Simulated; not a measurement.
# How KCl expands on heating

Sylvite (KCl) in the cubic space group Fm3̄m; a = 6.077 Å. Computed with LDA phonons in the quasi-harmonic approximation.

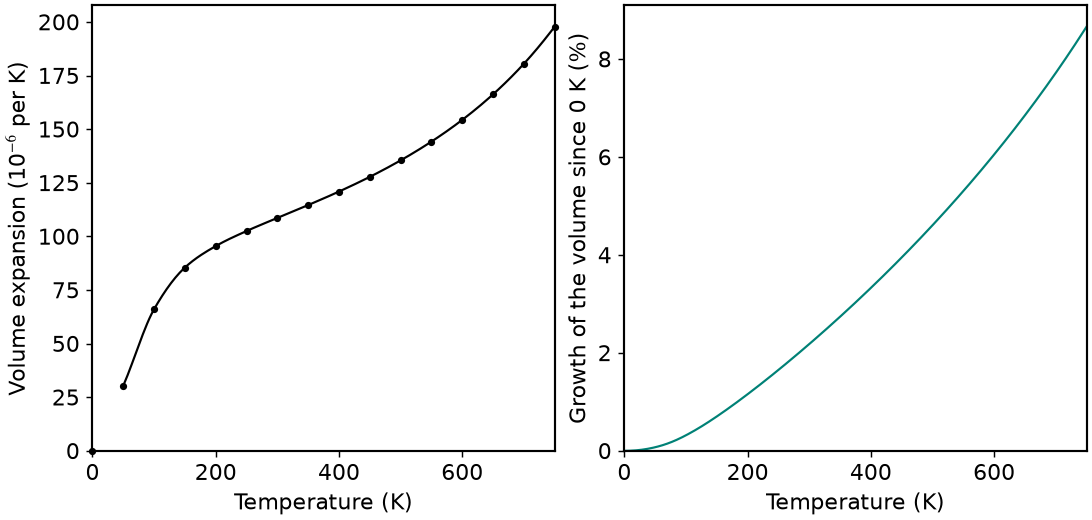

At 300 K the volume grows by 108.6 × 10⁻⁶ per kelvin, which is 36.2 × 10⁻⁶ for a length. From 0 to 750 K the volume grows by 8.66 % in all. These are quasi-harmonic values: phonons at several volumes, no other anharmonic effects.

Measured cost of this study's runs, whether or not they are used above (unnamed code, LDA, KCl, 2 atoms), all on 4 threads of Arm Neoverse V2, shared host:

| run | k-mesh | cutoff | q-mesh | runs | wall time |
| --- | --- | --- | --- | --- | --- |
| SCF | 6×6×6 | 420 eV | – | 1 | 0.77 s |
| cell relaxation | 6×6×6 | 420 eV | – | 2 | 0.5 to 1.2 s each |
| cell relaxation | 8×8×8 | 420 eV | – | 1 | 1 s |
| cell relaxation | 8×8×8 | 550 eV | – | 1 | 1 s |
| DFPT phonons and thermal expansion | 8×8×8 | 550 eV | 4×4×4 | 1 | 13 min |
